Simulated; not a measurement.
# GaN: geometry relaxation (part 1 of 3)

GaN (16 atoms in the cell), computed with DFT r2SCAN, scalar-relativistic, plane waves, PAW, no spin polarisation.

The structure derives from a Materials Project entry. It belongs to a series of runs on one base structure; here: all atoms moved at random, sigma 0.25 A a component, cell strained at random, sigma 0.1; relaxed back.

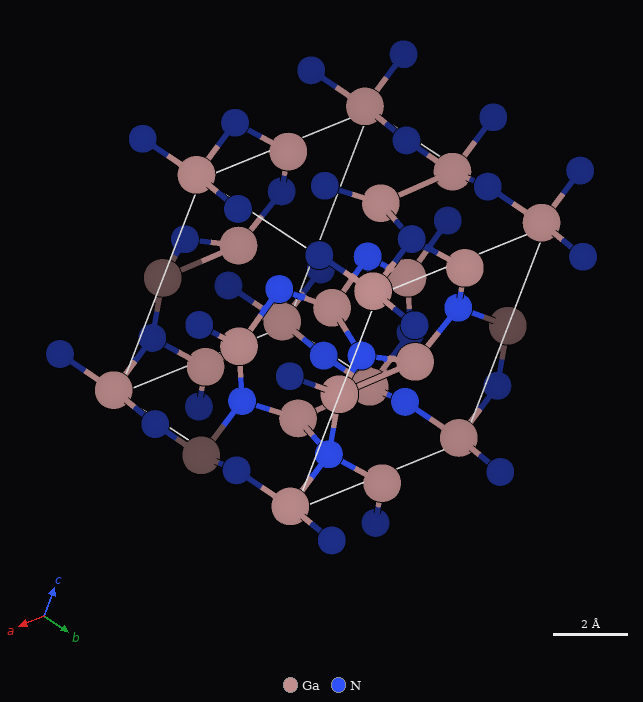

*The structure as given in the input (ball-and-stick view of the cell of the calculation, set on other vectors, seen at an oblique angle; neighbours outside the cell are drawn fainter). An atom can appear more than once, as a periodic image.*

### The input
```yaml
crystal:
  lattice:
    - [-0.1865680042, 4.2384919734, -4.8083194651]
    - [4.4654257448, 3.6899269758, -0.3619969933]
    - [5.0853321848, -0.2579094467, -4.8796609076]
  atoms:
    - { symbol: Ga, position: [0.0254677588, 0.026732703, 0.4571878982] }
    - { symbol: Ga, position: [0.0237556817, 0.4536350893, 0.4718753507] }
    - { symbol: Ga, position: [0.523844457, -0.014362542, 0.4906814207] }
    - { symbol: Ga, position: [0.4535996762, 0.4709439444, 0.5549487848] }
    - { symbol: Ga, position: [0.0337624698, -0.0452336926, 0.9981126949] }
    - { symbol: Ga, position: [-0.0094018876, 0.519411835, 0.965189329] }
    - { symbol: Ga, position: [0.4654198443, 0.0373011015, 1.0717639767] }
    - { symbol: Ga, position: [0.522065955, 0.4568218428, 1.025384001] }
    - { symbol: "N", position: [0.1409917209, 0.1355014104, 0.0882281875] }
    - { symbol: "N", position: [0.1171683555, 0.6056617453, 0.2254946167] }
    - { symbol: "N", position: [0.5707273963, 0.1200628384, 0.1276743561] }
    - { symbol: "N", position: [0.6715396519, 0.6421040658, 0.0758499289] }
    - { symbol: "N", position: [0.1002753214, 0.1522084077, 0.6633601108] }
    - { symbol: "N", position: [0.1420526817, 0.6422331813, 0.5582614749] }
    - { symbol: "N", position: [0.5941292932, 0.1686272337, 0.6188640324] }
    - { symbol: "N", position: [0.6246016241, 0.6283508362, 0.6071238367] }
basis:
  ecutwfc: 500
kpoints:
  mp_grid: { grid: [4, 4, 4] }
hamiltonian:
  xc: r2scan
scf:
  occupations: { method: gaussian, width: 0.05 }
output:
  forces: true
  stress: true
  eigenvalues: true
relax:
  adjacent_minimum: "off"
  f_tol: 0.01
  max_steps: 80
  cell: { stress_tol: 0.1 }
```

Run on 2 threads of Intel Xeon (Granite Rapids), 192 GiB of memory available, shared host.

Run as:
```bash
dft run input.yaml --threads 2 --pin off --max-ram 5120MiB --backend cpu --events-out ev --progress --plain --runs-dir out
```

### Output
```
Engine: dft, x86_64-unknown-linux-gnu
Pseudopotentials: kind: paw
Pseudopotential: Ga, paw, valence charge 13, recommended cutoff 500 eV (meta_gga), Ga.paw
Pseudopotential: N, paw, valence charge 5, recommended cutoff 500 eV (meta_gga), N.paw
Functional definition: r2SCAN
  parameter k0 = 0.174
  parameter k1 = 0.065
  parameter a1 = 4.9479
  exchange = r2scan_x(k0 = k0, k1 = k1, a1 = a1)
  correlation = r2scan_c
Crystal: 16 atoms, lattice volume = 183.693 Å³
Basis set: ecut = 500 eV, 4651 PW (Γ), exchange–correlation on 192×180×216 points (64 copies of the dense FFT grid, shifted against one another)
Bands: 88, of which v1, the nominal top of the filled ones, is band 72 counted from 1 (71 counted from 0)
Symmetry: 1 space group operations
Space group: P1 (ITA 1), of the structure as read, at distance tolerance 5.7e-5 Å
k-points: 36 of 64 (time reversal used)
Non-local potential: Ga, projectors of the file, l = 0: 2, l = 1: 2, l = 2: 3, l = 3: 1
Non-local potential: N, projectors of the file, l = 0: 2, l = 1: 2, l = 2: 1
PAW form: soft (Blöchl's): semilocal exchange-correlation on the pseudo side does not see the compensation charge
PAW frozen core: Ga, regenerated for the run's functional (the file was generated under x = pbe(κ = 0.804, μ = 0.2195149727645171), c = pbe(β = 0.06672455060314922))
PAW frozen core: N, regenerated for the run's functional (the file was generated under x = pbe(κ = 0.804, μ = 0.2195149727645171), c = pbe(β = 0.06672455060314922))
PAW one-centre angular grid: Ga, 590 points (default); XC on 160 Gauss nodes
PAW one-centre angular grid: N, 302 points (default); XC on 160 Gauss nodes
Initial density: superposition of atomic densities (neutral atoms: chi_scale 0, normalization atom), corrected by the library's trained network
Initial wavefunctions: pseudopotential atomic-orbital guess
Functional: x = r2scan, c = r2scan; τ floored in thin density (d = 2e-4 eV/Å³)
SCF iter   1: F=—  HF=-33376.892742 eV  |F-HF|=—  |Δ(HF+E_count)|=         —  Δρ=1.58e-2  dr2=3.07e-1  dr2_τ=1.45e0  ethr=1.77e-3  ⟨swp⟩=6.0  Hψ=13477  notcnv=0  defer=11
preconditioner: auto → Resta (q_TF=auto, 2.620 Å⁻¹)  ε∞=4.6  [insulator: Δε(μ)=0.509 eV  Ē_g=17.242 eV  σ=0.050 eV  W_gap=1.00  n_scr=54 (ndim 8)  ℏωp=32.9 eV  f_vac=0.002  D(μ)=0.00/eV (n_scr^D=0)  ε∞_Penn≈4.6]
SCF iter   2: F=—  HF=-33377.091398 eV  |F-HF|=—  |Δ(HF+E_count)|=   1.99e-1  Δρ=6.86e-3  dr2=6.15e-2  dr2_τ=3.09e-3  ethr=2.13e-4  ⟨swp⟩=2.1  Hψ=6499  notcnv=0  defer=345
SCF iter   3: F=—  HF=-33377.083268 eV  |F-HF|=—  |Δ(HF+E_count)|=   8.13e-3  Δρ=3.74e-3  dr2=1.59e-2  dr2_τ=5.87e-4  ethr=4.27e-5  ⟨swp⟩=2.6  Hψ=5470  notcnv=0  defer=345
SCF iter   4: F=—  HF=-33377.080890 eV  |F-HF|=—  |Δ(HF+E_count)|=   2.38e-3  Δρ=6.95e-4  dr2=1.10e-3  dr2_τ=1.52e-4  ethr=1.11e-5  ⟨swp⟩=2.5  Hψ=5611  notcnv=0  defer=345
SCF iter   5: F=—  HF=-33377.081070 eV  |F-HF|=—  |Δ(HF+E_count)|=   1.79e-4  Δρ=3.60e-4  dr2=2.18e-4  dr2_τ=2.16e-5  ethr=7.61e-7  ⟨swp⟩=2.0  Hψ=5235  notcnv=0  defer=345
SCF iter   6: F=—  HF=-33377.081123 eV  |F-HF|=—  |Δ(HF+E_count)|=   5.38e-5  Δρ=1.73e-4  dr2=5.98e-5  dr2_τ=9.34e-6  ethr=1.51e-7  ⟨swp⟩=2.0  Hψ=5415  notcnv=0  defer=345
SCF iter   7: F=—  HF=-33377.081085 eV  |F-HF|=—  |Δ(HF+E_count)|=   3.80e-5  Δρ=4.43e-5  dr2=3.10e-6  dr2_τ=2.31e-7  ethr=4.15e-8  ⟨swp⟩=2.0  Hψ=5392  notcnv=0  defer=345
SCF iter   8: F=—  HF=-33377.081086 eV  |F-HF|=—  |Δ(HF+E_count)|=   1.04e-6  Δρ=2.00e-5  dr2=7.38e-7  dr2_τ=8.02e-8  ethr=2.15e-9  ⟨swp⟩=2.0  Hψ=5415  notcnv=0  defer=345
SCF iter   9: F=-33377.081086 eV  HF=-33377.081086 eV  |F-HF|=1.24e-8  |Δ(HF+E_count)|=   2.55e-8  Δρ=6.71e-6  dr2=8.11e-8  dr2_τ=4.48e-9  ethr=6.94e-11  ⟨swp⟩=9.1  Hψ=17310  notcnv=0
SCF 1 converged in 9 iterations: F = -33377.081086 eV  dr2 = 8.11e-8
  greatest PAW one-centre occupation: 0.996 electrons in one spin orbital (limit 2), on the Ga atom at site 6 (counted from 0), in its partial waves of l = 2
relax step   1: F+E_penalty+E_count = -33377.08108640 eV  Δ(F+E_penalty+E_count) = +0.000e0 eV  max|allowed force component| = 3.907e1 eV/Å  Δτ_max = 0.0000 Å  P = +60.309 GPa  Ω = 183.693 Å³  (9 SCF iters, dr2 threshold 1.00e-7 eV, accepted)
Crystal: 16 atoms, lattice volume = 189.935 Å³
Basis set: ecut = 500 eV, 4833 PW (Γ), exchange–correlation on 192×180×216 points (64 copies of the dense FFT grid, shifted against one another)
Initial density: handed on by an earlier stage of this run
Initial wavefunctions: those handed on with the density
iter 1 solved again at ethr=1.09e-3 eV; its pass at ethr=3.10e-3 eV (dr2=1.57e0 eV) is discarded
SCF iter   1: F=—  HF=-33396.601749 eV  |F-HF|=—  |Δ(HF+E_count)|=         —  Δρ=3.20e-2  dr2=1.57e0  dr2_τ=2.69e0  ethr=1.09e-3  ⟨swp⟩=2.4  Hψ=17358  notcnv=0
preconditioner: auto → Resta (q_TF=auto, 2.605 Å⁻¹)  ε∞=4.6  [insulator: Δε(μ)=0.800 eV  Ē_g=16.969 eV  σ=0.050 eV  W_gap=1.00  n_scr=56 (ndim 8)  ℏωp=32.3 eV  f_vac=0.004  D(μ)=0.00/eV (n_scr^D=0)  ε∞_Penn≈4.6]
SCF iter   2: F=—  HF=-33396.890464 eV  |F-HF|=—  |Δ(HF+E_count)|=   2.89e-1  Δρ=1.42e-2  dr2=2.19e-1  dr2_τ=1.67e-2  ethr=1.09e-3  ⟨swp⟩=3.6  Hψ=7055  notcnv=0  defer=1
SCF iter   3: F=—  HF=-33396.840982 eV  |F-HF|=—  |Δ(HF+E_count)|=   4.95e-2  Δρ=4.21e-3  dr2=2.76e-2  dr2_τ=4.13e-3  ethr=1.52e-4  ⟨swp⟩=3.2  Hψ=6864  notcnv=0  defer=51
SCF iter   4: F=—  HF=-33396.839873 eV  |F-HF|=—  |Δ(HF+E_count)|=   1.11e-3  Δρ=1.41e-3  dr2=3.32e-3  dr2_τ=4.14e-4  ethr=1.92e-5  ⟨swp⟩=2.1  Hψ=6237  notcnv=0  defer=51
SCF iter   5: F=—  HF=-33396.840376 eV  |F-HF|=—  |Δ(HF+E_count)|=   5.03e-4  Δρ=6.40e-4  dr2=7.08e-4  dr2_τ=3.82e-5  ethr=2.31e-6  ⟨swp⟩=2.0  Hψ=5750  notcnv=0  defer=51
SCF iter   6: F=—  HF=-33396.840428 eV  |F-HF|=—  |Δ(HF+E_count)|=   5.14e-5  Δρ=2.13e-4  dr2=8.54e-5  dr2_τ=1.18e-5  ethr=4.92e-7  ⟨swp⟩=2.0  Hψ=5681  notcnv=0  defer=51
SCF iter   7: F=—  HF=-33396.840414 eV  |F-HF|=—  |Δ(HF+E_count)|=   1.32e-5  Δρ=7.21e-5  dr2=1.02e-5  dr2_τ=6.08e-7  ethr=5.93e-8  ⟨swp⟩=2.0  Hψ=5706  notcnv=0  defer=51
SCF iter   8: F=—  HF=-33396.840419 eV  |F-HF|=—  |Δ(HF+E_count)|=   4.90e-6  Δρ=4.09e-5  dr2=3.23e-6  dr2_τ=3.30e-7  ethr=1.11e-9  ⟨swp⟩=9.6  Hψ=18757  notcnv=0
SCF iter   9: F=-33396.840418 eV  HF=-33396.840419 eV  |F-HF|=8.11e-8  |Δ(HF+E_count)|=   6.39e-7  Δρ=1.08e-5  dr2=2.06e-7  dr2_τ=2.95e-8  ethr=1.11e-9  ⟨swp⟩=6.9  Hψ=16105  notcnv=0
SCF 2 converged in 9 iterations: F = -33396.840418 eV  dr2 = 2.06e-7
relax step   2: F+E_penalty+E_count = -33396.84041846 eV  Δ(F+E_penalty+E_count) = -1.976e1 eV  max|allowed force component| = 1.307e1 eV/Å  Δτ_max = 0.1594 Å  P = +20.442 GPa  Ω = 189.935 Å³  energy of the carried Pulay correction = -6.378e-3 eV  (9 SCF iters, dr2 threshold 1.60e-6 eV, accepted)
Crystal: 16 atoms, lattice volume = 188.550 Å³
Basis set: ecut = 500 eV, 4799 PW (Γ), exchange–correlation on 192×180×216 points (64 copies of the dense FFT grid, shifted against one another)
iter 1 solved again at ethr=5.41e-4 eV; its pass at ethr=3.10e-3 eV (dr2=7.79e-1 eV) is discarded
SCF iter   1: F=—  HF=-33404.362345 eV  |F-HF|=—  |Δ(HF+E_count)|=         —  Δρ=2.46e-2  dr2=7.75e-1  dr2_τ=2.38e0  ethr=5.41e-4  ⟨swp⟩=3.6  Hψ=20604  notcnv=0
preconditioner: auto → Resta (q_TF=auto, 2.608 Å⁻¹)  ε∞=4.6  [insulator: Δε(μ)=1.323 eV  Ē_g=17.110 eV  σ=0.050 eV  W_gap=1.00  n_scr=58 (ndim 8)  ℏωp=32.5 eV  f_vac=0.001  D(μ)=0.00/eV (n_scr^D=0)  ε∞_Penn≈4.6]
SCF iter   2: F=—  HF=-33404.772276 eV  |F-HF|=—  |Δ(HF+E_count)|=   4.10e-1  Δρ=1.24e-2  dr2=1.54e-1  dr2_τ=6.62e-3  ethr=5.38e-4  ⟨swp⟩=4.1  Hψ=7459  notcnv=0
SCF iter   3: F=—  HF=-33404.749228 eV  |F-HF|=—  |Δ(HF+E_count)|=   2.30e-2  Δρ=3.39e-3  dr2=2.01e-2  dr2_τ=3.00e-3  ethr=1.07e-4  ⟨swp⟩=3.1  Hψ=6907  notcnv=0  defer=11
SCF iter   4: F=—  HF=-33404.749674 eV  |F-HF|=—  |Δ(HF+E_count)|=   4.45e-4  Δρ=1.15e-3  dr2=2.29e-3  dr2_τ=2.26e-4  ethr=1.39e-5  ⟨swp⟩=2.6  Hψ=6351  notcnv=0  defer=11
SCF iter   5: F=—  HF=-33404.750069 eV  |F-HF|=—  |Δ(HF+E_count)|=   3.96e-4  Δρ=4.35e-4  dr2=3.96e-4  dr2_τ=3.74e-5  ethr=1.59e-6  ⟨swp⟩=2.0  Hψ=5753  notcnv=0  defer=11
SCF iter   6: F=—  HF=-33404.750076 eV  |F-HF|=—  |Δ(HF+E_count)|=   6.47e-6  Δρ=1.49e-4  dr2=3.53e-5  dr2_τ=4.01e-6  ethr=2.75e-7  ⟨swp⟩=2.0  Hψ=5737  notcnv=0  defer=11
SCF iter   7: F=—  HF=-33404.750071 eV  |F-HF|=—  |Δ(HF+E_count)|=   4.72e-6  Δρ=5.31e-5  dr2=4.44e-6  dr2_τ=2.41e-7  ethr=2.45e-8  ⟨swp⟩=2.1  Hψ=5848  notcnv=0  defer=11
SCF iter   8: F=-33404.750072 eV  HF=-33404.750073 eV  |F-HF|=8.29e-7  |Δ(HF+E_count)|=   1.88e-6  Δρ=2.44e-5  dr2=1.08e-6  dr2_τ=1.28e-7  ethr=1.11e-9  ⟨swp⟩=10.6  Hψ=20806  notcnv=0
SCF 3 converged in 8 iterations: F = -33404.750072 eV  dr2 = 1.08e-6
  greatest PAW one-centre occupation: 0.995 electrons in one spin orbital (limit 2), on the Ga atom at site 6 (counted from 0), in its partial waves of l = 2
relax step   3: F+E_penalty+E_count = -33404.75007208 eV  Δ(F+E_penalty+E_count) = -7.910e0 eV  max|allowed force component| = 6.362e0 eV/Å  Δτ_max = 0.1948 Å  P = +6.265 GPa  Ω = 188.550 Å³  energy of the carried Pulay correction = -4.981e-3 eV  (8 SCF iters, dr2 threshold 1.60e-6 eV, accepted)
Crystal: 16 atoms, lattice volume = 181.073 Å³
Basis set: ecut = 500 eV, 4613 PW (Γ), exchange–correlation on 192×180×216 points (64 copies of the dense FFT grid, shifted against one another)
iter 1 solved again at ethr=5.82e-4 eV; its pass at ethr=3.10e-3 eV (dr2=8.38e-1 eV) is discarded
SCF iter   1: F=—  HF=-33408.596560 eV  |F-HF|=—  |Δ(HF+E_count)|=         —  Δρ=3.02e-2  dr2=8.35e-1  dr2_τ=3.11e0  ethr=5.82e-4  ⟨swp⟩=4.2  Hψ=20695  notcnv=0
preconditioner: auto → Resta (q_TF=auto, 2.626 Å⁻¹)  ε∞=4.6  [insulator: Δε(μ)=1.849 eV  Ē_g=17.533 eV  σ=0.050 eV  W_gap=1.00  n_scr=58 (ndim 8)  ℏωp=33.1 eV  f_vac=0.000  D(μ)=0.00/eV (n_scr^D=0)  ε∞_Penn≈4.6]
SCF iter   2: F=—  HF=-33409.218784 eV  |F-HF|=—  |Δ(HF+E_count)|=   6.22e-1  Δρ=1.57e-2  dr2=2.06e-1  dr2_τ=7.32e-3  ethr=5.80e-4  ⟨swp⟩=5.5  Hψ=7641  notcnv=0  defer=1
SCF iter   3: F=—  HF=-33409.211735 eV  |F-HF|=—  |Δ(HF+E_count)|=   7.05e-3  Δρ=3.96e-3  dr2=2.52e-2  dr2_τ=3.90e-3  ethr=1.43e-4  ⟨swp⟩=3.3  Hψ=6917  notcnv=0
SCF iter   4: F=—  HF=-33409.214247 eV  |F-HF|=—  |Δ(HF+E_count)|=   2.51e-3  Δρ=1.41e-3  dr2=2.69e-3  dr2_τ=2.72e-4  ethr=1.75e-5  ⟨swp⟩=3.0  Hψ=6873  notcnv=0  defer=8
SCF iter   5: F=—  HF=-33409.215058 eV  |F-HF|=—  |Δ(HF+E_count)|=   8.10e-4  Δρ=4.22e-4  dr2=3.05e-4  dr2_τ=1.97e-5  ethr=1.87e-6  ⟨swp⟩=2.0  Hψ=5756  notcnv=0  defer=8
SCF iter   6: F=—  HF=-33409.215139 eV  |F-HF|=—  |Δ(HF+E_count)|=   8.16e-5  Δρ=1.73e-4  dr2=3.28e-5  dr2_τ=2.89e-6  ethr=2.12e-7  ⟨swp⟩=3.1  Hψ=8338  notcnv=0  defer=8
SCF iter   7: F=—  HF=-33409.215116 eV  |F-HF|=—  |Δ(HF+E_count)|=   2.27e-5  Δρ=6.10e-5  dr2=4.26e-6  dr2_τ=2.80e-7  ethr=2.28e-8  ⟨swp⟩=3.2  Hψ=7707  notcnv=0  defer=8
SCF iter   8: F=-33409.215119 eV  HF=-33409.215119 eV  |F-HF|=4.21e-7  |Δ(HF+E_count)|=   3.07e-6  Δρ=2.30e-5  dr2=8.25e-7  dr2_τ=1.26e-7  ethr=1.11e-9  ⟨swp⟩=11.2  Hψ=22030  notcnv=0
SCF 4 converged in 8 iterations: F = -33409.215119 eV  dr2 = 8.25e-7
relax step   4: F+E_penalty+E_count = -33409.21511906 eV  Δ(F+E_penalty+E_count) = -4.465e0 eV  max|allowed force component| = 4.056e0 eV/Å  Δτ_max = 0.1867 Å  P = +4.320 GPa  Ω = 181.073 Å³  energy of the carried Pulay correction = +2.742e-3 eV  (8 SCF iters, dr2 threshold 1.60e-6 eV, accepted)
Crystal: 16 atoms, lattice volume = 181.903 Å³
Basis set: ecut = 500 eV, 4645 PW (Γ), exchange–correlation on 192×180×216 points (64 copies of the dense FFT grid, shifted against one another)
iter 1 solved again at ethr=3.65e-4 eV; its pass at ethr=3.10e-3 eV (dr2=5.26e-1 eV) is discarded
SCF iter   1: F=—  HF=-33410.428476 eV  |F-HF|=—  |Δ(HF+E_count)|=         —  Δρ=2.43e-2  dr2=5.20e-1  dr2_τ=1.74e0  ethr=3.65e-4  ⟨swp⟩=4.8  Hψ=21772  notcnv=0  defer=1
preconditioner: auto → Resta (q_TF=auto, 2.624 Å⁻¹)  ε∞=4.6  [insulator: Δε(μ)=2.095 eV  Ē_g=17.520 eV  σ=0.050 eV  W_gap=1.00  n_scr=58 (ndim 8)  ℏωp=33.0 eV  f_vac=0.002  D(μ)=0.00/eV (n_scr^D=0)  ε∞_Penn≈4.6]
SCF iter   2: F=—  HF=-33410.947571 eV  |F-HF|=—  |Δ(HF+E_count)|=   5.19e-1  Δρ=1.25e-2  dr2=1.25e-1  dr2_τ=2.42e-3  ethr=3.61e-4  ⟨swp⟩=6.1  Hψ=7838  notcnv=0  defer=1
SCF iter   3: F=—  HF=-33410.941636 eV  |F-HF|=—  |Δ(HF+E_count)|=   5.94e-3  Δρ=1.95e-3  dr2=5.84e-3  dr2_τ=5.43e-4  ethr=8.66e-5  ⟨swp⟩=4.0  Hψ=9261  notcnv=0  defer=8
SCF iter   4: F=—  HF=-33410.945072 eV  |F-HF|=—  |Δ(HF+E_count)|=   3.44e-3  Δρ=9.79e-4  dr2=1.37e-3  dr2_τ=1.52e-4  ethr=4.06e-6  ⟨swp⟩=3.8  Hψ=8984  notcnv=0  defer=8
SCF iter   5: F=—  HF=-33410.945007 eV  |F-HF|=—  |Δ(HF+E_count)|=   6.53e-5  Δρ=4.20e-4  dr2=2.30e-4  dr2_τ=1.40e-5  ethr=9.48e-7  ⟨swp⟩=3.9  Hψ=8435  notcnv=0  defer=8
SCF iter   6: F=—  HF=-33410.945019 eV  |F-HF|=—  |Δ(HF+E_count)|=   1.17e-5  Δρ=1.24e-4  dr2=2.83e-5  dr2_τ=1.78e-6  ethr=1.60e-7  ⟨swp⟩=3.0  Hψ=8127  notcnv=0  defer=8
SCF iter   7: F=—  HF=-33410.945025 eV  |F-HF|=—  |Δ(HF+E_count)|=   6.00e-6  Δρ=4.56e-5  dr2=3.22e-6  dr2_τ=4.37e-7  ethr=1.97e-8  ⟨swp⟩=2.0  Hψ=5734  notcnv=0  defer=8
SCF iter   8: F=-33410.945026 eV  HF=-33410.945026 eV  |F-HF|=1.29e-9  |Δ(HF+E_count)|=   1.33e-6  Δρ=1.21e-5  dr2=2.40e-7  dr2_τ=1.46e-8  ethr=1.11e-9  ⟨swp⟩=11.9  Hψ=20904  notcnv=0
SCF 5 converged in 8 iterations: F = -33410.945026 eV  dr2 = 2.40e-7
relax step   5: F+E_penalty+E_count = -33410.94502605 eV  Δ(F+E_penalty+E_count) = -1.730e0 eV  max|allowed force component| = 3.074e-1 eV/Å  Δτ_max = 0.2000 Å  P = +0.010 GPa  Ω = 181.903 Å³  energy of the carried Pulay correction = +1.870e-3 eV  (8 SCF iters, dr2 threshold 1.60e-6 eV, accepted)
Crystal: 16 atoms, lattice volume = 181.892 Å³
iter 1 solved again at ethr=4.19e-6 eV; its pass at ethr=3.10e-3 eV (dr2=6.04e-3 eV) is discarded
```

The r2SCAN cell relaxation behind this (16 atoms in its input) took 5 min of wall time on 2 threads of Intel Xeon 6975P-C (Granite Rapids). The machine was shared with other jobs. The program was a development build.
